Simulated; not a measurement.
MoS2: single-point calculation

MoS2 (slab, 6 atoms in the cell), computed with DFT, PBE, dispersion d3bj, plane waves, PAW, PAW set soft_1, no spin polarisation.

The structure derives from an entry of the Crystallography Open Database. Figures and captions count atoms from 1; the log counts them from 0 in places.

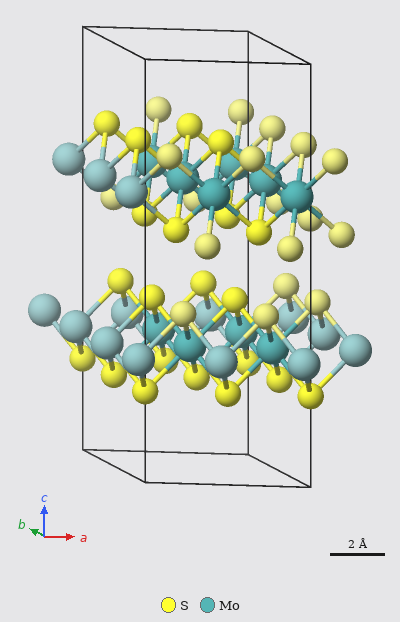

**Figure 1.** The input geometry (ball-and-stick view of the 2 × 2 repeat of the cell, with the vacuum cut short, seen slightly off an axis; neighbours outside the cell are drawn fainter). An atom can appear more than once, as a periodic image. Near neighbours in the periodic cell (some may lie outside the picture): S has 3 Mo at 2.42 Å; Mo has 6 S at 2.42 Å.

## Input
```yaml
crystal:
  lattice:
    - [3.134659268, 0.0, 0.0]
    - [-1.567329634, 2.7146945583, 0.0]
    - [0.0, 0.0, 23.9375765799]
  atoms:
    - { symbol: S, position: [0.0, 0.0, 0.1879889547] }
    - { symbol: Mo, position: [0.6666666667, 0.3333333333, 0.2551491617] }
    - { symbol: S, position: [0.3333333333, 0.6666666667, 0.3220194551] }
    - { symbol: S, position: [0.5, 1.3333333333, 0.4397898656] }
    - { symbol: Mo, position: [-0.1666666667, 1.0, 0.5067047914] }
    - { symbol: S, position: [0.1666666667, 0.6666666667, 0.573828227] }
basis:
  xc_grid: 4
kpoints:
  mp_grid: { grid: [12, 12, 1] }
hamiltonian:
  xc: pbe
  pseudopotentials: { kind: paw, paw: { folder: soft_1 } }
  dispersion: d3bj
scf:
  occupations: { method: gaussian, width: 0.1 }
  n_extra_bands: 16
output:
  forces: true
  eigenvalues: true
efield:
  axis: 3
  dipole_correction: true
  ramp_width: 0.04
```

Run on 1 thread of Arm Neoverse V2, 24 GiB of memory available, shared host.

Command:
```bash
dft run input.yaml --threads 1 --pin off --max-ram 3072MiB --backend cpu --events-out ev --progress --plain --runs-dir out
```

## What the program printed
```
scf.n_extra_bands = 16 over 26 filled bands (N_el = 52.0): the run solves 42 bands
Engine: dft, aarch64-unknown-linux-gnu
Pseudopotentials: kind: paw
Pseudopotential: S, paw, valence charge 6, recommended cutoff 420 eV (normal), [file]
Pseudopotential: Mo, paw, valence charge 14, recommended cutoff 420 eV (normal), [file]
Functional definition: PBE
  parameter kappa = 0.804
  parameter beta = 0.06672455060314922
  exchange = pbe_x(kappa = kappa, mu = beta*pi^2/3)
  correlation = pbe_c(beta = beta)
Crystal: 6 atoms, lattice volume = 203.700 Å³
Basis set: ecut = 420 eV, 3957 PW (Γ), exchange–correlation on 96×96×648 points (64 copies of the dense FFT grid, shifted against one another)
Bands: 42, of which v1, the nominal top of the filled ones, is band 26 counted from 1 (25 counted from 0)
Symmetry: 1 space group operations
Space group: P1 (ITA 1), of the structure as read, at distance tolerance 5.9e-5 Å
k-points: 74 of 144 (time reversal used)
Non-local potential: S, projectors of the file, l = 0: 2, l = 1: 2, l = 2: 1
Non-local potential: Mo, projectors of the file, l = 0: 3, l = 1: 2, l = 2: 2, l = 3: 1
PAW form: soft (Blöchl's): semilocal exchange-correlation on the pseudo side does not see the compensation charge
PAW one-centre angular grid: S, 110 points (default); XC on 64 Gauss nodes
PAW one-centre angular grid: Mo, 590 points (default); XC on 64 Gauss nodes
Initial density: superposition of atomic densities (neutral atoms: chi_scale 0, normalization atom)
Initial wavefunctions: pseudopotential atomic-orbital guess
Functional: x = pbe(κ = 0.804, μ = 0.2195149727645171), c = pbe(β = 0.06672455060314922)
SCF iter   1: F=—  HF=-13529.230550 eV  |F-HF|=—  |Δ(HF+E_count)|=         —  Δρ=6.54e-2  dr2=1.47e1  ethr=3.10e-3  p=0.000 e·Å  D=1.21e-6 V/Å  ΔV_dip=-0.00 eV  dr2_dipole=1.75e-3  V_vac-E_F(+/−)=5.43/5.43 eV  ⟨swp⟩=11.4  Hψ=21722  notcnv=0  defer=140
efield: sawtooth ramp at fractional position 0.8609 (placed from the atoms, in the widest stretch of the axis that holds none; the zero of the levels goes with the place), width 0.0400; the density the first Hamiltonian is built on has a dipole p = 0.000 e·Å; the dipole correction subtracts the counter field D = 1.21e-6 V/Å, which shifts the + side's vacuum level by -0.00 eV against the − side's; the planar-averaged density in the ramp window peaks in size at 1.3e-6 e/Å³
preconditioner: auto → LDOS  [metal: Δε(μ)=0.070 eV  Ē_g=11.182 eV  σ=0.100 eV  W_gap=0.38  n_scr=16 (ndim 8)  ℏωp=15.6 eV  f_vac=0.471  D(μ)=2.58/eV (n_scr^D=10)  β→1.0]
SCF iter   2: F=—  HF=-13527.282683 eV  |F-HF|=—  |Δ(HF+E_count)|=    1.95e0  Δρ=4.54e-2  dr2=5.38e0  ethr=3.10e-3  p=-0.000 e·Å  D=-2.65e-4 V/Å  ΔV_dip=0.01 eV  dr2_dipole=1.53e-3  V_vac-E_F(+/−)=4.83/4.83 eV  ⟨swp⟩=3.2  Hψ=7759  notcnv=0  defer=616
SCF iter   3: F=—  HF=-13526.264926 eV  |F-HF|=—  |Δ(HF+E_count)|=    1.02e0  Δρ=8.63e-3  dr2=2.26e-1  ethr=3.10e-3  p=-0.000 e·Å  D=-2.11e-5 V/Å  ΔV_dip=0.00 eV  dr2_dipole=7.80e-7  V_vac-E_F(+/−)=5.16/5.16 eV  ⟨swp⟩=2.9  Hψ=6321  notcnv=0  defer=628
SCF iter   4: F=—  HF=-13526.219563 eV  |F-HF|=—  |Δ(HF+E_count)|=   4.54e-2  Δρ=9.50e-4  dr2=9.40e-4  ethr=4.34e-4  p=0.000 e·Å  D=3.16e-4 V/Å  ΔV_dip=-0.01 eV  dr2_dipole=9.12e-6  V_vac-E_F(+/−)=5.11/5.12 eV  ⟨swp⟩=2.7  Hψ=5583  notcnv=0  defer=632
SCF iter   5: F=—  HF=-13526.220358 eV  |F-HF|=—  |Δ(HF+E_count)|=   7.95e-4  Δρ=2.80e-4  dr2=1.32e-4  ethr=1.81e-6  p=0.001 e·Å  D=7.90e-4 V/Å  ΔV_dip=-0.02 eV  dr2_dipole=3.12e-6  V_vac-E_F(+/−)=5.10/5.11 eV  ⟨swp⟩=2.3  Hψ=4666  notcnv=0  defer=632
SCF iter   6: F=—  HF=-13526.220387 eV  |F-HF|=—  |Δ(HF+E_count)|=   2.86e-5  Δρ=6.66e-5  dr2=1.04e-5  ethr=2.54e-7  p=0.001 e·Å  D=5.44e-4 V/Å  ΔV_dip=-0.01 eV  dr2_dipole=9.85e-8  V_vac-E_F(+/−)=5.10/5.11 eV  ⟨swp⟩=3.0  Hψ=5524  notcnv=0  defer=632
SCF iter   7: F=—  HF=-13526.220391 eV  |F-HF|=—  |Δ(HF+E_count)|=   4.32e-6  Δρ=1.90e-5  dr2=9.26e-7  ethr=2.01e-8  p=0.001 e·Å  D=6.33e-4 V/Å  ΔV_dip=-0.02 eV  dr2_dipole=7.74e-9  V_vac-E_F(+/−)=5.10/5.11 eV  ⟨swp⟩=2.3  Hψ=4331  notcnv=0  defer=632
SCF iter   8: F=-13526.220391 eV  HF=-13526.220391 eV  |F-HF|=3.91e-8  |Δ(HF+E_count)|=   8.92e-8  Δρ=5.13e-6  dr2=5.04e-8  ethr=1.92e-10  p=0.001 e·Å  D=6.19e-4 V/Å  ΔV_dip=-0.01 eV  dr2_dipole=1.44e-10  V_vac-E_F(+/−)=5.10/5.11 eV  ⟨swp⟩=19.8  Hψ=23107  notcnv=0
SCF 1 converged in 8 iterations: F = -13526.220391 eV  dr2 = 5.04e-8
  greatest PAW one-centre occupation: 0.999 electrons in one spin orbital (limit 2), on the Mo atom at site 1 (counted from 0), in its partial waves of l = 0
SCF converged after 8 iterations
Free energy (F): -13526.220391 eV
Harris-Foulkes:  -13526.220391 eV  (|F-HF|=3.91e-8)
Internal energy: -13526.205798 eV  (E = F + TS)
E sigma→0 (E₀):  -13526.213095 eV
Entropy (-TS):   -0.014593 eV (-2.432 meV/atom)
Fermi energy:    3.418571 eV
Dipole field:    D = 0.000603 V/Å  (p = 0.000679 e·Å, saw-weighted, corrected)
Work function:   Φ+ = 5.0998 eV   Φ− = 5.1142 eV
Levels:          The Fermi level and band energies are counted from a zero that moves with the ramp; work functions are not
--- Per-component energies (eV) ---
  E_band       = -710.363514
  E_kinetic    = 1268.574709
  E_local      = -35821.739127  (includes V_loc(G=0)·N_el)
  E_nonlocal   = 434.522896
  E_hartree    = 17268.185139
  E_xc         = -708.377357
  E_vxc        = -770.820508  (∫ρ·V_xc dr)
  E_paw        = -8857.400506  (= ΣΔE_a)
  E_vpaw       = -357.280227  (= ΣTr[D̂ρ^β])
  E_aug_tail   = 0.000090  (compensation charges beyond the density's cutoff)
  E_efield     = 0.000000  (sawtooth field / dipole correction)
  E_vefield    = -0.000006  (∫n·V_field dr)
  E_ewald      = 12892.314124
  E_disp       = -2.285766  (pairwise vdW)
  E_smearing   = -0.014593  (= −TS)
  E_closure    = 0.000000  (closes the sum)
  Σ components = -13526.220391   (vs F -13526.220391, Δ=0.00e0)
--- Forces (eV/Å), atoms counted from 1 ---
  atom   1  S     -0.00440353    -0.00417018     0.00034197
  atom   2  Mo    -0.00955517     0.02234962    -0.00008049
  atom   3  S     -0.07352156     0.03657964    -0.00047713
  atom   4  S      0.05061387    -0.04259167     0.00033630
  atom   5  Mo     0.04986306    -0.01367737    -0.00006699
  atom   6  S     -0.01299653     0.00151025    -0.00014530
  max |Σ_I F_I| component: 9.16e-5 eV/Å
--- Band table (eV; the first three rows and the last of 74) ---
  k-point 0: bands = ["-58.3288", "-58.3226", "-32.4140", "-32.4131", "-32.2630", "-32.2586", "-32.2539", "-32.2491", "-11.7138", "-11.4724", "-10.5944", "-10.2841", "-3.4791", "-2.7828", "-0.3171", "-0.3011", "-0.2932", "-0.2874", "-0.2751", "0.9339", "2.0883", "2.5747", "2.5766", "2.5843", "2.5852", "2.9713", "3.2945", "3.3569", "3.3766", "3.4323", "6.5638", "6.6550", "6.6847", "6.7686", "7.9851", "8.0933", "9.1788", "9.7527", "9.8339", "10.4878", "10.7048", "11.5634"]
  k-point 1: bands = ["-58.3258", "-58.3195", "-32.4082", "-32.4074", "-32.2908", "-32.2811", "-32.2667", "-32.2579", "-11.6010", "-11.3589", "-10.5464", "-10.2472", "-3.3386", "-2.6412", "-1.0005", "-0.6734", "-0.2396", "-0.2269", "0.3317", "1.1554", "1.8505", "1.9333", "2.1878", "2.2080", "2.2215", "2.7811", "3.5141", "3.6801", "3.7193", "3.7472", "6.2571", "6.3689", "6.5809", "6.6608", "8.1431", "8.2574", "9.3481", "10.1888", "10.3144", "10.7896", "11.0451", "11.8282"]
  k-point 2: bands = ["-58.3175", "-58.3113", "-32.3928", "-32.3917", "-32.3698", "-32.3601", "-32.2850", "-32.2763", "-11.2785", "-11.0357", "-10.4087", "-10.1424", "-2.9633", "-2.2706", "-1.6121", "-1.2383", "-0.1208", "-0.1033", "0.3786", "0.4909", "0.9570", "1.4615", "1.7222", "1.7504", "2.1258", "2.5049", "3.6462", "3.9886", "4.0971", "4.1470", "5.8090", "6.0223", "6.5035", "6.6010", "8.5824", "8.7070", "9.7940", "10.8449", "11.1308", "11.2825", "11.4871", "11.7786"]
  k-point 73: bands = ["-58.2833", "-58.2772", "-32.6867", "-32.6779", "-32.3579", "-32.3481", "-32.3271", "-32.3263", "-9.9385", "-9.9142", "-9.1522", "-9.1250", "-3.6854", "-3.6787", "-2.0897", "-2.0603", "-1.5050", "-1.4642", "-0.5801", "-0.5265", "0.5003", "0.6147", "1.1500", "1.2335", "1.8541", "2.0030", "4.7277", "4.7388", "5.3376", "5.3393", "6.6894", "6.9579", "7.7261", "7.7731", "8.3257", "8.3606", "9.8370", "9.8773", "10.2913", "10.7623", "11.8967", "12.0721"]
```

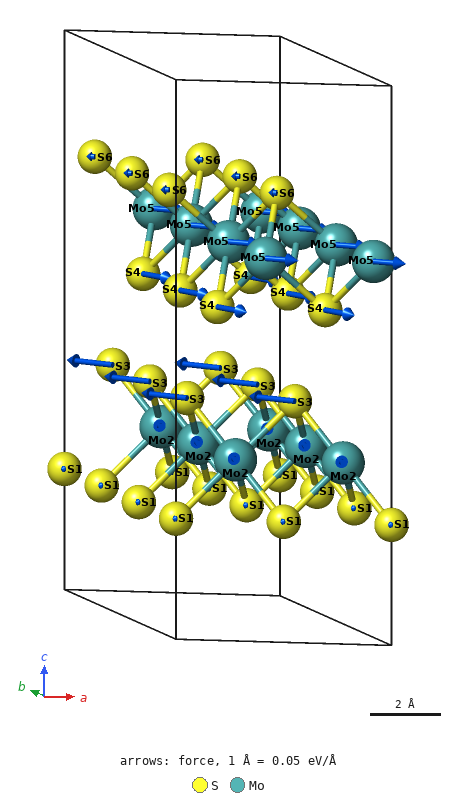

**Figure 2.** Forces on the atoms as blue arrows (ball-and-stick view of the 2 × 3 repeat of the cell, with the vacuum cut short, seen slightly off an axis; atoms are numbered from 1 in the order of the input). The largest act on S3 (0.08 eV/Å); S4 (0.07 eV/Å); Mo5 (0.05 eV/Å). The geometry is not a stationary point of this energy.

## Key numbers

| quantity | value |
| --- | --- |
| outcome | converged |
| electrons treated | 52 |
| free energy | −13526.2204 eV |
| Fermi energy | 3.419 eV |
| gap on the k-point mesh | none (metallic) |
| largest force (length of the vector) | 0.082 eV/Å |
| wall time | 54 s |
| peak memory | 0.85 GiB |

## Remarks

Settings chosen away from the usual ones: scf.n_extra_bands set to 16; basis.xc_grid set to 4; basis.ecutwfc removed.
